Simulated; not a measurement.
# GaN: density of states around the gap, and what it means for S

GaN in the cubic space group Fm3̄m, a = 4.181 Å. Bands from the unnamed code (r²SCAN, 24 × 24 × 24 k-points) were interpolated to a fine mesh. The Boltzmann equation is solved for rigid bands with a constant relaxation time τ. The cell was relaxed with LDA.

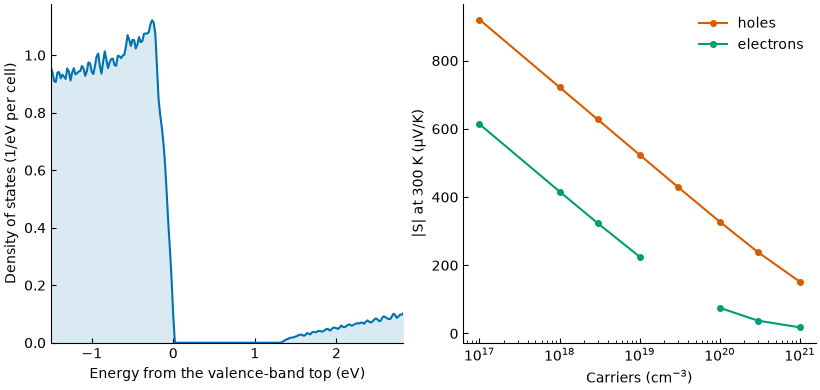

The computed gap is 1.34 eV; gaps from r²SCAN are as a rule too small. Within 0.3 eV of the edges of the gap the cell has 0.22 states below and 0.0059 above, both spins counted. Where an edge holds more states, the same number of carriers leaves the Fermi level further out of the band, so |S| is larger for holes: 328 against 75 µV/K for electrons at 10²⁰ cm⁻³. Points that the mesh of k-points doesn't resolve are missing. This is not the usual form of GaN, which has the space group P6₃mc.

Measured cost of this study's runs, whether or not they are used above (unnamed code, r2SCAN, GaN, 2 atoms, k-mesh 14×14×14, cutoff 500 eV), all on 2 threads of Intel Xeon 6975P-C (Granite Rapids), shared host:

| run | dense mesh | runs | wall time |
| --- | --- | --- | --- |
| SCF | – | 1 | 1.4 s |
| SCF, dense-mesh levels and bands, from a saved state | 24×24×24 | 1 | 2.9 s |
| SCF and states at listed k-points, from a saved state | – | 3 | 1 to 1.4 s each |
